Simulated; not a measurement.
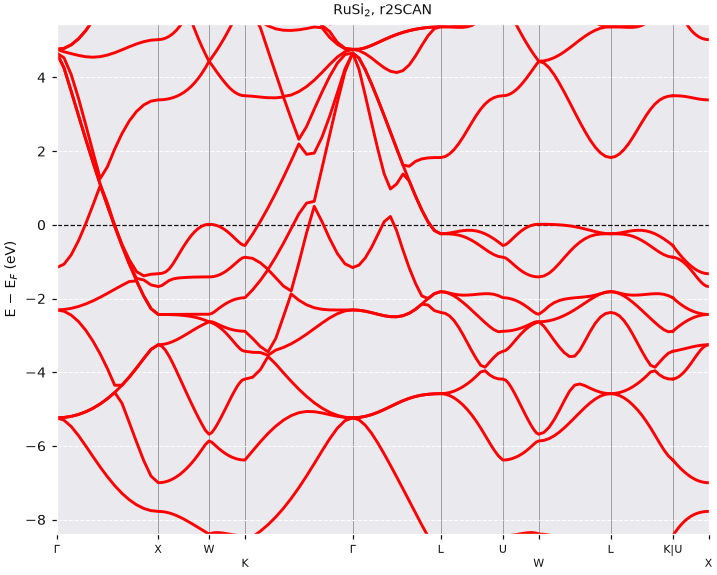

Band structure. Energies are counted from the Fermi level.

Question: What lattice type does the k path imply?

Answer: A face-centred cubic lattice: the path Γ–X–W–K–Γ–L–U–W–L–K|U–X runs through the special points of its Brillouin zone.

The input:

```yaml
crystal:
  lattice:
    - [0.0, 2.841294, 2.841294]
    - [2.841294, 0.0, 2.841294]
    - [2.841294, 2.841294, 0.0]
  atoms:
    - { symbol: Ru, position: [0.0, 0.0, 0.0] }
    - { symbol: Si, position: [0.75, 0.75, 0.75] }
    - { symbol: Si, position: [0.25, 0.25, 0.25] }
hamiltonian:
  xc: r2scan
  pseudopotentials: { kind: paw }
kpoints:
  mp_grid: { grid: [8, 8, 8] }
  band_path:
    path:
      - [[0.0, 0.0, 0.0], [0.5, 0.0, 0.5], [0.5, 0.25, 0.75], [0.375, 0.375, 0.75], [0.0, 0.0, 0.0], [0.5, 0.5, 0.5], [0.625, 0.25, 0.625], [0.5, 0.25, 0.75], [0.5, 0.5, 0.5], [0.375, 0.375, 0.75]]
      - [[0.625, 0.25, 0.625], [0.5, 0.0, 0.5]]
    npoints: 14
scf:
  occupations: { method: fermi_dirac, width: 0.05 }
  n_extra_bands: 7
output:
  forces: true
  stress: true
  eigenvalues: true
  fatbands: true
```

System: fluorite-type RuSi2, space group Fm-3m (No. 225), 3 atoms in the primitive cell.

Level of theory: r2SCAN, built-in PAW, no spin polarisation, no spin-orbit coupling, 8×8×8 k mesh, 500 eV cutoff, Fermi-Dirac smearing of 0.05 eV.

Question: Is there a gap at the Fermi level?

Answer: A metal: bands cross the Fermi level along this path.

Question: Which levels at L lie nearest to the Fermi level?

Answer: At L the nearest levels lie 0.24 eV below and 1.83 eV above the Fermi level.

The PAW data sets were made with another functional. The cell is at −4 GPa in this functional. The cell comes from a database of computed structures, and whether it is the stable form of this composition wasn't checked. Bands are joined in order of energy, so crossings between the computed points show as kinks or gaps.

Time and hardware: a run of the r2SCAN band structure behind this (3 atoms in its input) took 7.4 s of wall time on one thread of Intel Xeon at 2.3 GHz, with a peak memory of 0.46 GiB. Launch command: `dft run input.yaml --threads 1 --pin off --max-ram 3584MiB --backend cpu --events-out ev --progress --plain --runs-dir out`. The host was shared with other jobs. The program was a development build.
